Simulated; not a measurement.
# C₉H₂₇NSi₃: one molecule under many settings

How do the results and run time of C₉H₂₇NSi₃ respond when the settings are drawn wide?

The runs use an electronic-structure code, Gaussian basis; the settings change from run to run.

**1. The molecule**

An earlier PBE0-D4 in a triple-zeta def2 set relaxation fixed the geometry.

SMILES `C[Si](C)(C)N([Si](C)(C)C)[Si](C)(C)C`, 40 atoms, charge 0, spin multiplicity 1.

Atoms are counted from 1 here; the program's logs count them from 0.

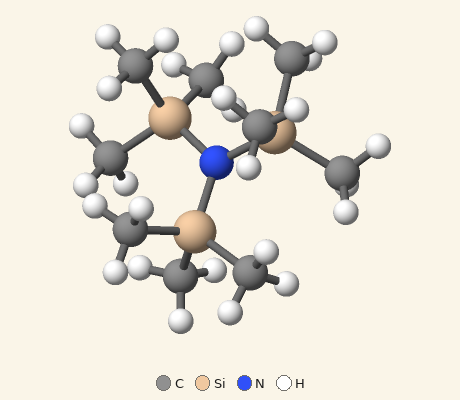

The structure; carbon grey, silicon light orange, nitrogen blue, hydrogen white.

**2. HSE06/6-31++G****

Set apart from the defaults: finite nuclei, high accuracy.

in.yaml reads:

```yaml
crystal:
  periodic: [false, false, false]
  atoms:
    - {symbol: C, position_ang: [-2.393156, -1.375217, 0.737752]}
    - {symbol: Si, position_ang: [-1.689077, 0.313952, 0.320941]}
    - {symbol: C, position_ang: [-2.644184, 0.924378, -1.175657]}
    - {symbol: C, position_ang: [-2.103992, 1.555055, 1.665098]}
    - {symbol: N, position_ang: [0.036657, 0.199393, 0.031316]}
    - {symbol: Si, position_ang: [0.631174, 0.196871, -1.618490]}
    - {symbol: C, position_ang: [0.225897, 1.789265, -2.523650]}
    - {symbol: C, position_ang: [2.501717, 0.075573, -1.723048]}
    - {symbol: C, position_ang: [-0.043389, -1.285562, -2.551191]}
    - {symbol: Si, position_ang: [1.087512, -0.351751, 1.322557]}
    - {symbol: C, position_ang: [2.618277, 0.717989, 1.500502]}
    - {symbol: C, position_ang: [1.560864, -2.148046, 1.054440]}
    - {symbol: C, position_ang: [0.275068, -0.270543, 3.013194]}
    - {symbol: H, position_ang: [-2.276981, -2.048966, -0.116048]}
    - {symbol: H, position_ang: [-3.461260, -1.303149, 0.962942]}
    - {symbol: H, position_ang: [-1.904259, -1.843639, 1.594049]}
    - {symbol: H, position_ang: [-2.479246, 0.357832, -2.092506]}
    - {symbol: H, position_ang: [-3.705355, 0.831018, -0.922396]}
    - {symbol: H, position_ang: [-2.450781, 1.978858, -1.380866]}
    - {symbol: H, position_ang: [-1.934519, 1.189422, 2.676886]}
    - {symbol: H, position_ang: [-3.161925, 1.821878, 1.581976]}
    - {symbol: H, position_ang: [-1.521791, 2.470967, 1.531743]}
    - {symbol: H, position_ang: [0.423992, 2.653429, -1.883649]}
    - {symbol: H, position_ang: [0.877677, 1.870908, -3.398771]}
    - {symbol: H, position_ang: [-0.803895, 1.853876, -2.872183]}
    - {symbol: H, position_ang: [2.941363, -0.768335, -1.190803]}
    - {symbol: H, position_ang: [2.989360, 0.991081, -1.383178]}
    - {symbol: H, position_ang: [2.743289, -0.047728, -2.783883]}
    - {symbol: H, position_ang: [-1.134146, -1.329841, -2.552672]}
    - {symbol: H, position_ang: [0.290267, -1.270793, -3.592913]}
    - {symbol: H, position_ang: [0.322504, -2.210696, -2.096622]}
    - {symbol: H, position_ang: [3.055372, 0.543610, 2.488358]}
    - {symbol: H, position_ang: [2.353022, 1.777049, 1.439952]}
    - {symbol: H, position_ang: [3.390007, 0.518384, 0.758419]}
    - {symbol: H, position_ang: [0.669062, -2.779743, 1.100096]}
    - {symbol: H, position_ang: [2.249803, -2.486321, 1.833965]}
    - {symbol: H, position_ang: [2.039076, -2.325060, 0.089199]}
    - {symbol: H, position_ang: [0.141128, 0.758351, 3.352191]}
    - {symbol: H, position_ang: [0.966176, -0.755812, 3.710206]}
    - {symbol: H, position_ang: [-0.681337, -0.787966, 3.092760]}
basis:
  gaussian: {orbitals: "6-31++G**", nuclear_model: gaussian}
hamiltonian: {xc: {name: HSE06}}
accuracy: high
```

Run with:

```console
> dft run in.yaml --threads 11 --pin off --events-out ev --progress --plain --max-ram 174080MiB --backend cuda --devices 0, --max-vram 75GiB
```

The log of the run:

```text
Functional definition: HSE06
  name "HSE06"
  cite "Heyd, Scuseria & Ernzerhof, J. Chem. Phys. 118, 8207 (2003) doi:10.1063/1.1564060"
  cite "Krukau, Vydrov, Izmaylov & Scuseria, J. Chem. Phys. 125, 224106 (2006) doi:10.1063/1.2404663"
  cite "Heyd & Scuseria, J. Chem. Phys. 120, 7274 (2004) doi:10.1063/1.1668634"
  cite "Ernzerhof & Perdew, J. Chem. Phys. 109, 3313 (1998) doi:10.1063/1.476928"
  cite "Perdew, Burke & Ernzerhof, Phys. Rev. Lett. 77, 3865 (1996) doi:10.1103/PhysRevLett.77.3865"
  parent pbe
  parameter a = 0.25
  parameter omega = 0.11/bohr
  # The whole range is PBE's own exchange, as in plane waves. The composition of these papers is wPBEh.
  exchange = pbe_x - a*pbe_x_sr(omega) + a*exact_x_sr(omega)
  correlation = pbe_c
9321 factors; integrals over basis functions are off by at most 5.8e-8 eV
283 factors; integrals over basis functions are off by at most 1.7e-9 eV
mean field evaluation 1: about -34826.2588 eV, gradient 1.5e2 eV
mean field evaluation 2: about -34782.7065 eV, gradient 1.8e2 eV
mean field evaluation 4: about -34875.9989 eV, gradient 1.3e1 eV
mean field evaluation 8: about -34876.8315 eV, gradient 1.1e0 eV
mean field evaluation 16: about -34876.8347 eV, gradient 2.1e-4 eV
mean field -34876.83468144 eV, -1281.7000341752 hartree, gradient 5.9e-8 eV, S^2 0.000000; 0 other end points of the search recorded, 0 dependent functions left out
reference -34876.83469504 eV, -1281.7000346751 hartree; 65, 65 occupied and 356, 356 virtual orbitals, 9321 factors
Total energy: -34876.83469504 eV, -1281.7000346751 hartree
```

Wall time 9.5 s (1 × H100 with 11 threads of AMD EPYC 7R13, shared host).

**3. SPW92/cc-pVTZ**

This run has atoms shaken by 0.08 Å.

in.yaml reads:

```yaml
crystal:
  periodic: [false, false, false]
  atoms:
    - {symbol: C, position_ang: [-2.272599, -1.349400, 0.668631]}
    - {symbol: Si, position_ang: [-1.597165, 0.280287, 0.428203]}
    - {symbol: C, position_ang: [-2.663774, 0.916987, -1.146055]}
    - {symbol: C, position_ang: [-2.140934, 1.656717, 1.551098]}
    - {symbol: N, position_ang: [0.157448, 0.175124, 0.043767]}
    - {symbol: Si, position_ang: [0.581787, 0.349166, -1.567941]}
    - {symbol: C, position_ang: [0.161595, 1.724816, -2.669324]}
    - {symbol: C, position_ang: [2.580308, 0.046030, -1.665189]}
    - {symbol: C, position_ang: [-0.149239, -1.386906, -2.739321]}
    - {symbol: Si, position_ang: [1.001215, -0.243573, 1.166349]}
    - {symbol: C, position_ang: [2.753290, 0.702553, 1.566752]}
    - {symbol: C, position_ang: [1.500234, -2.097269, 1.194029]}
    - {symbol: C, position_ang: [0.210377, -0.323737, 2.998057]}
    - {symbol: H, position_ang: [-2.347019, -1.940928, -0.132814]}
    - {symbol: H, position_ang: [-3.404031, -1.372416, 0.905157]}
    - {symbol: H, position_ang: [-1.977450, -1.951662, 1.530823]}
    - {symbol: H, position_ang: [-2.482460, 0.251557, -2.093022]}
    - {symbol: H, position_ang: [-3.637431, 0.762672, -1.086794]}
    - {symbol: H, position_ang: [-2.453854, 1.958594, -1.195243]}
    - {symbol: H, position_ang: [-1.878587, 1.042200, 2.638750]}
    - {symbol: H, position_ang: [-3.223763, 1.786817, 1.665557]}
    - {symbol: H, position_ang: [-1.416457, 2.540697, 1.553578]}
    - {symbol: H, position_ang: [0.431297, 2.615391, -1.784669]}
    - {symbol: H, position_ang: [0.893941, 1.967727, -3.459408]}
    - {symbol: H, position_ang: [-0.754812, 1.903327, -2.929993]}
    - {symbol: H, position_ang: [3.057510, -0.669417, -1.153295]}
    - {symbol: H, position_ang: [2.886955, 0.958297, -1.317606]}
    - {symbol: H, position_ang: [2.833983, -0.020008, -2.838080]}
    - {symbol: H, position_ang: [-1.158593, -1.319756, -2.539287]}
    - {symbol: H, position_ang: [0.193548, -1.222280, -3.580145]}
    - {symbol: H, position_ang: [0.249756, -2.144015, -2.091429]}
    - {symbol: H, position_ang: [3.097781, 0.383675, 2.484861]}
    - {symbol: H, position_ang: [2.356000, 1.785100, 1.464560]}
    - {symbol: H, position_ang: [3.486054, 0.483751, 0.737394]}
    - {symbol: H, position_ang: [0.647218, -2.807295, 0.932539]}
    - {symbol: H, position_ang: [2.256955, -2.487625, 1.858080]}
    - {symbol: H, position_ang: [1.952226, -2.235201, 0.158130]}
    - {symbol: H, position_ang: [0.180434, 0.723849, 3.471328]}
    - {symbol: H, position_ang: [1.011920, -0.825522, 3.944721]}
    - {symbol: H, position_ang: [-0.703013, -0.609484, 3.099645]}
basis:
  gaussian: {orbitals: cc-pVTZ}
hamiltonian: {xc: {name: SPW92}}
```

The command is unchanged.

The log of the run:

```text
Functional definition: SPW92
  name "SPW92"
  cite "Dirac, Proc. Camb. Phil. Soc. 26, 376 (1930) doi:10.1017/S0305004100016108"
  cite "Slater, Phys. Rev. 81, 385 (1951) doi:10.1103/PhysRev.81.385"
  cite "Perdew & Wang, Phys. Rev. B 45, 13244 (1992) doi:10.1103/PhysRevB.45.13244"
  exchange = slater_x
  correlation = pw_c
4096 factors; their error is unknown
mean field evaluation 1: about -34621.3051 eV, gradient 1.9e2 eV
mean field evaluation 2: about -34505.9496 eV, gradient 2.6e2 eV
mean field evaluation 4: about -34696.1731 eV, gradient 2.7e1 eV
mean field evaluation 8: about -34697.9969 eV, gradient 2.8e-1 eV
mean field evaluation 16: about -34697.8722 eV, gradient 3.2e-3 eV
mean field -34697.87221035 eV, -1275.1232846678 hartree, gradient 3.8e-5 eV, S^2 0.000000; 0 other end points of the search recorded, 0 dependent functions left out
reference -34697.87227744 eV, -1275.1232871333 hartree; 65, 65 occupied and 715, 715 virtual orbitals, 4096 factors
Total energy: -34697.87227744 eV, -1275.1232871333 hartree
```

Run time: 3.1 s. Hardware: 1 × H100 with 11 threads of AMD EPYC 7R13, shared host.

**4. BLYP/aug-pcseg-2**

Set apart from the defaults: coordinates scaled by 0.96, high accuracy.

in.yaml reads:

```yaml
crystal:
  periodic: [false, false, false]
  atoms:
    - {symbol: C, position_ang: [-2.297430, -1.320209, 0.708242]}
    - {symbol: Si, position_ang: [-1.621514, 0.301394, 0.308103]}
    - {symbol: C, position_ang: [-2.538417, 0.887403, -1.128631]}
    - {symbol: C, position_ang: [-2.019832, 1.492853, 1.598494]}
    - {symbol: N, position_ang: [0.035190, 0.191417, 0.030063]}
    - {symbol: Si, position_ang: [0.605927, 0.188996, -1.553750]}
    - {symbol: C, position_ang: [0.216861, 1.717695, -2.422704]}
    - {symbol: C, position_ang: [2.401648, 0.072550, -1.654126]}
    - {symbol: C, position_ang: [-0.041653, -1.234139, -2.449143]}
    - {symbol: Si, position_ang: [1.044012, -0.337681, 1.269655]}
    - {symbol: C, position_ang: [2.513546, 0.689270, 1.440482]}
    - {symbol: C, position_ang: [1.498430, -2.062124, 1.012263]}
    - {symbol: C, position_ang: [0.264065, -0.259721, 2.892667]}
    - {symbol: H, position_ang: [-2.185902, -1.967007, -0.111406]}
    - {symbol: H, position_ang: [-3.322810, -1.251023, 0.924425]}
    - {symbol: H, position_ang: [-1.828089, -1.769893, 1.530287]}
    - {symbol: H, position_ang: [-2.380076, 0.343518, -2.008805]}
    - {symbol: H, position_ang: [-3.557141, 0.797777, -0.885500]}
    - {symbol: H, position_ang: [-2.352750, 1.899704, -1.325632]}
    - {symbol: H, position_ang: [-1.857139, 1.141845, 2.569810]}
    - {symbol: H, position_ang: [-3.035448, 1.749002, 1.518697]}
    - {symbol: H, position_ang: [-1.460919, 2.372128, 1.470473]}
    - {symbol: H, position_ang: [0.407033, 2.547292, -1.808303]}
    - {symbol: H, position_ang: [0.842570, 1.796071, -3.262820]}
    - {symbol: H, position_ang: [-0.771739, 1.779721, -2.757296]}
    - {symbol: H, position_ang: [2.823708, -0.737601, -1.143171]}
    - {symbol: H, position_ang: [2.869785, 0.951438, -1.327850]}
    - {symbol: H, position_ang: [2.633557, -0.045819, -2.672528]}
    - {symbol: H, position_ang: [-1.088780, -1.276647, -2.450565]}
    - {symbol: H, position_ang: [0.278656, -1.219961, -3.449196]}
    - {symbol: H, position_ang: [0.309604, -2.122268, -2.012757]}
    - {symbol: H, position_ang: [2.933157, 0.521866, 2.388823]}
    - {symbol: H, position_ang: [2.258901, 1.705967, 1.382354]}
    - {symbol: H, position_ang: [3.254407, 0.497649, 0.728082]}
    - {symbol: H, position_ang: [0.642300, -2.668553, 1.056093]}
    - {symbol: H, position_ang: [2.159811, -2.386868, 1.760606]}
    - {symbol: H, position_ang: [1.957513, -2.232057, 0.085631]}
    - {symbol: H, position_ang: [0.135483, 0.728017, 3.218103]}
    - {symbol: H, position_ang: [0.927529, -0.725580, 3.561798]}
    - {symbol: H, position_ang: [-0.654083, -0.756448, 2.969049]}
basis:
  gaussian: {orbitals: aug-pcseg-2}
hamiltonian: {xc: {name: BLYP}}
accuracy: high
output: {forces: true}
```

Same command.

The log of the run:

```text
Functional definition: BLYP
  name "BLYP"
  cite "Becke, Phys. Rev. A 38, 3098 (1988) doi:10.1103/PhysRevA.38.3098"
  cite "Lee, Yang & Parr, Phys. Rev. B 37, 785 (1988) doi:10.1103/PhysRevB.37.785"
  parameter beta = 0.0042
  parameter a = 0.04918
  parameter b = 0.132
  parameter c = 0.2533
  parameter d = 0.349
  exchange = b88_x(beta = beta)
  correlation = lyp_c(a = a, b = b, c = c, d = d)
17467 factors; integrals over basis functions are off by at most 3.8e-8 eV
mean field evaluation 1: about -34808.6195 eV, gradient 2.1e2 eV
mean field evaluation 2: about -34431.6567 eV, gradient 3.9e2 eV
mean field evaluation 4: about -34895.3477 eV, gradient 3.7e1 eV
mean field evaluation 8: about -34898.1834 eV, gradient 1.7e0 eV
mean field evaluation 16: about -34898.1880 eV, gradient 2.4e-4 eV
mean field -34898.18801146 eV, -1282.4847545798 hartree, gradient 6.9e-8 eV, S^2 0.000000; 0 other end points of the search recorded, 20 dependent functions left out
the calculation of the forces begins
reference -34898.18811441 eV, -1282.4847583631 hartree; 65, 65 occupied and 1146, 1146 virtual orbitals, 17467 factors
Total energy: -34898.18811441 eV, -1282.4847583631 hartree
Atom 0 at    -2.297430    -1.320209     0.708242 Å, force    -0.064259    -0.100545     0.078226 eV/Å
Atom 1 at    -1.621514     0.301394     0.308103 Å, force    -0.506293     0.107340     0.140404 eV/Å
Atom 2 at    -2.538417     0.887403    -1.128631 Å, force    -0.039273     0.008656    -0.147306 eV/Å
Atom 3 at    -2.019832     1.492853     1.598494 Å, force    -0.059199     0.028875     0.144161 eV/Å
Atom 4 at     0.035190     0.191417     0.030063 Å, force     0.097542     0.520973     0.081463 eV/Å
Atom 5 at     0.605927     0.188996    -1.553750 Å, force     0.158010     0.088433    -0.503494 eV/Å
Atom 6 at     0.216861     1.717695    -2.422704 Å, force    -0.077812     0.073654    -0.117259 eV/Å
Atom 7 at     2.401648     0.072550    -1.654126 Å, force     0.139390    -0.054005     0.036998 eV/Å
Atom 8 at    -0.041653    -1.234139    -2.449143 Å, force    -0.072212    -0.070981    -0.100374 eV/Å
Atom 9 at     1.044012    -0.337681     1.269655 Å, force     0.364692    -0.089503     0.381961 eV/Å
Atom 10 at     2.513546     0.689270     1.440482 Å, force     0.157795     0.013140    -0.010798 eV/Å
Atom 11 at     1.498430    -2.062124     1.012263 Å, force     0.086142    -0.111575    -0.022984 eV/Å
Atom 12 at     0.264065    -0.259721     2.892667 Å, force    -0.112432    -0.018661     0.102683 eV/Å
Atom 13 at    -2.185902    -1.967007    -0.111406 Å, force     0.133875    -1.132827    -1.329275 eV/Å
Atom 14 at    -3.322810    -1.251023     0.924425 Å, force    -1.729844     0.050415     0.370788 eV/Å
Atom 15 at    -1.828089    -1.769893     1.530287 Å, force     0.704215    -0.810607     1.352264 eV/Å
Atom 16 at    -2.380076     0.343518    -2.008805 Å, force     0.169582    -0.849120    -1.480879 eV/Å
Atom 17 at    -3.557141     0.797777    -0.885500 Å, force    -1.709703    -0.121505     0.351769 eV/Å
Atom 18 at    -2.352750     1.899704    -1.325632 Å, force     0.236375     1.685981    -0.371607 eV/Å
Atom 19 at    -1.857139     1.141845     2.569810 Å, force     0.211888    -0.491254     1.635974 eV/Å
Atom 20 at    -3.035448     1.749002     1.518697 Å, force    -1.694404     0.475088    -0.073831 eV/Å
Atom 21 at    -1.460919     2.372128     1.470473 Å, force     0.900701     1.514333    -0.163076 eV/Å
Atom 22 at     0.407033     2.547292    -1.808303 Å, force     0.309602     1.442576     0.976774 eV/Å
Atom 23 at     0.842570     1.796071    -3.262820 Å, force     1.014880     0.196850    -1.425950 eV/Å
Atom 24 at    -0.771739     1.779721    -2.757296 Å, force    -1.598177     0.188755    -0.611373 eV/Å
Atom 25 at     2.823708    -0.737601    -1.143171 Å, force     0.780148    -1.315512     0.779603 eV/Å
Atom 26 at     2.869785     0.951438    -1.327850 Å, force     0.848048     1.438837     0.500728 eV/Å
Atom 27 at     2.633557    -0.045819    -2.672528 Å, force     0.445469    -0.193200    -1.680789 eV/Å
Atom 28 at    -1.088780    -1.276647    -2.450565 Å, force    -1.720437    -0.143810    -0.066489 eV/Å
Atom 29 at     0.278656    -1.219961    -3.449196 Å, force     0.509779    -0.034478    -1.694645 eV/Å
Atom 30 at     0.309604    -2.122268    -2.012757 Å, force     0.558059    -1.523377     0.659734 eV/Å
Atom 31 at     2.933157     0.521866     2.388823 Å, force     0.758438    -0.231793     1.572339 eV/Å
Atom 32 at     2.258901     1.705967     1.382354 Å, force    -0.359936     1.730498    -0.077053 eV/Å
Atom 33 at     3.254407     0.497649     0.728082 Å, force     1.289657    -0.255305    -1.114770 eV/Å
Atom 34 at     0.642300    -2.668553     1.056093 Å, force    -1.376774    -1.078611     0.077370 eV/Å
Atom 35 at     2.159811    -2.386868     1.760606 Å, force     1.112877    -0.608001     1.234717 eV/Å
Atom 36 at     1.957513    -2.232057     0.085631 Å, force     0.777345    -0.371004    -1.498021 eV/Å
Atom 37 at     0.135483     0.728017     3.218103 Å, force    -0.219824     1.613493     0.620368 eV/Å
Atom 38 at     0.927529    -0.725580     3.561798 Å, force     1.067435    -0.759126     1.160056 eV/Å
Atom 39 at    -0.654083    -0.756448     2.969049 Å, force    -1.491364    -0.813098     0.231593 eV/Å
Dipole moment:    -0.001030    -0.006880    -0.001057 e Å
```

Run time: 2.2 min. Hardware: 1 × H100 with 11 threads of AMD EPYC 7R13, shared host; peak host memory 91 GiB.

Largest force 1.770 eV/Å, dipole 0.03 D.

**5. SPW92/def2-TZVP**

This run has charge -1, multiplicity 2, the search for lower states set to full.

in.yaml reads:

```yaml
crystal:
  periodic: [false, false, false]
  atoms:
    - {symbol: C, position_ang: [-2.393156, -1.375217, 0.737752]}
    - {symbol: Si, position_ang: [-1.689077, 0.313952, 0.320941]}
    - {symbol: C, position_ang: [-2.644184, 0.924378, -1.175657]}
    - {symbol: C, position_ang: [-2.103992, 1.555055, 1.665098]}
    - {symbol: N, position_ang: [0.036657, 0.199393, 0.031316]}
    - {symbol: Si, position_ang: [0.631174, 0.196871, -1.618490]}
    - {symbol: C, position_ang: [0.225897, 1.789265, -2.523650]}
    - {symbol: C, position_ang: [2.501717, 0.075573, -1.723048]}
    - {symbol: C, position_ang: [-0.043389, -1.285562, -2.551191]}
    - {symbol: Si, position_ang: [1.087512, -0.351751, 1.322557]}
    - {symbol: C, position_ang: [2.618277, 0.717989, 1.500502]}
    - {symbol: C, position_ang: [1.560864, -2.148046, 1.054440]}
    - {symbol: C, position_ang: [0.275068, -0.270543, 3.013194]}
    - {symbol: H, position_ang: [-2.276981, -2.048966, -0.116048]}
    - {symbol: H, position_ang: [-3.461260, -1.303149, 0.962942]}
    - {symbol: H, position_ang: [-1.904259, -1.843639, 1.594049]}
    - {symbol: H, position_ang: [-2.479246, 0.357832, -2.092506]}
    - {symbol: H, position_ang: [-3.705355, 0.831018, -0.922396]}
    - {symbol: H, position_ang: [-2.450781, 1.978858, -1.380866]}
    - {symbol: H, position_ang: [-1.934519, 1.189422, 2.676886]}
    - {symbol: H, position_ang: [-3.161925, 1.821878, 1.581976]}
    - {symbol: H, position_ang: [-1.521791, 2.470967, 1.531743]}
    - {symbol: H, position_ang: [0.423992, 2.653429, -1.883649]}
    - {symbol: H, position_ang: [0.877677, 1.870908, -3.398771]}
    - {symbol: H, position_ang: [-0.803895, 1.853876, -2.872183]}
    - {symbol: H, position_ang: [2.941363, -0.768335, -1.190803]}
    - {symbol: H, position_ang: [2.989360, 0.991081, -1.383178]}
    - {symbol: H, position_ang: [2.743289, -0.047728, -2.783883]}
    - {symbol: H, position_ang: [-1.134146, -1.329841, -2.552672]}
    - {symbol: H, position_ang: [0.290267, -1.270793, -3.592913]}
    - {symbol: H, position_ang: [0.322504, -2.210696, -2.096622]}
    - {symbol: H, position_ang: [3.055372, 0.543610, 2.488358]}
    - {symbol: H, position_ang: [2.353022, 1.777049, 1.439952]}
    - {symbol: H, position_ang: [3.390007, 0.518384, 0.758419]}
    - {symbol: H, position_ang: [0.669062, -2.779743, 1.100096]}
    - {symbol: H, position_ang: [2.249803, -2.486321, 1.833965]}
    - {symbol: H, position_ang: [2.039076, -2.325060, 0.089199]}
    - {symbol: H, position_ang: [0.141128, 0.758351, 3.352191]}
    - {symbol: H, position_ang: [0.966176, -0.755812, 3.710206]}
    - {symbol: H, position_ang: [-0.681337, -0.787966, 3.092760]}
basis:
  gaussian: {orbitals: def2-TZVP}
total_charge: -1
magnetization: {spin_polarized: true, initial_magnetization: 1}
hamiltonian: {xc: {name: SPW92}}
scf: {lower_state_search: full}
output: {forces: true}
```

Same command.

The log of the run, cut to the lines that bear on the results:

```text
Functional definition: SPW92
  name "SPW92"
  cite "Dirac, Proc. Camb. Phil. Soc. 26, 376 (1930) doi:10.1017/S0305004100016108"
  cite "Slater, Phys. Rev. 81, 385 (1951) doi:10.1103/PhysRev.81.385"
  cite "Perdew & Wang, Phys. Rev. B 45, 13244 (1992) doi:10.1103/PhysRevB.45.13244"
[...]
3719 factors; their error is unknown
[...]
mean field -34705.92384135 eV, -1275.4191766495 hartree, gradient 1.6e-5 eV, S^2 0.750252; 5 other end points of the search recorded, 0 dependent functions left out
[...]
reference -34705.92390646 eV, -1275.4191790424 hartree; 66, 65 occupied and 517, 518 virtual orbitals, 3719 factors
Total energy: -34705.92390646 eV, -1275.4191790424 hartree
Atom 0 at    -2.393156    -1.375217     0.737752 Å, force     0.141778     0.507431    -0.112654 eV/Å
Atom 1 at    -1.689077     0.313952     0.320941 Å, force    -0.058914    -0.023157     0.010644 eV/Å
[...]
Atom 30 at     0.322504    -2.210696    -2.096622 Å, force     0.156695    -0.344602     0.239379 eV/Å
Atom 31 at     3.055372     0.543610     2.488358 Å, force     0.127463    -0.115789     0.393607 eV/Å
Atom 32 at     2.353022     1.777049     1.439952 Å, force    -0.177499     0.420557    -0.053221 eV/Å
Atom 33 at     3.390007     0.518384     0.758419 Å, force     0.272218    -0.106216    -0.338222 eV/Å
Atom 34 at     0.669062    -2.779743     1.100096 Å, force    -0.398057    -0.206390     0.002251 eV/Å
Atom 35 at     2.249803    -2.486321     1.833965 Å, force     0.294096    -0.075468     0.352816 eV/Å
Atom 36 at     2.039076    -2.325060     0.089199 Å, force     0.191450    -0.035471    -0.440579 eV/Å
Atom 37 at     0.141128     0.758351     3.352191 Å, force    -0.044476     0.458621     0.082948 eV/Å
Atom 38 at     0.966176    -0.755812     3.710206 Å, force     0.305168    -0.208326     0.219053 eV/Å
Atom 39 at    -0.681337    -0.787966     3.092760 Å, force    -0.411961    -0.235738    -0.022655 eV/Å
Dipole moment:    -0.001577    -0.009211    -0.000975 e Å
```

Wall time 8 s (1 × H100 with 11 threads of AMD EPYC 7R13, shared host).

Largest force 0.539 eV/Å, ⟨S²⟩ 0.750.

(Continued in part 2 of 2.)
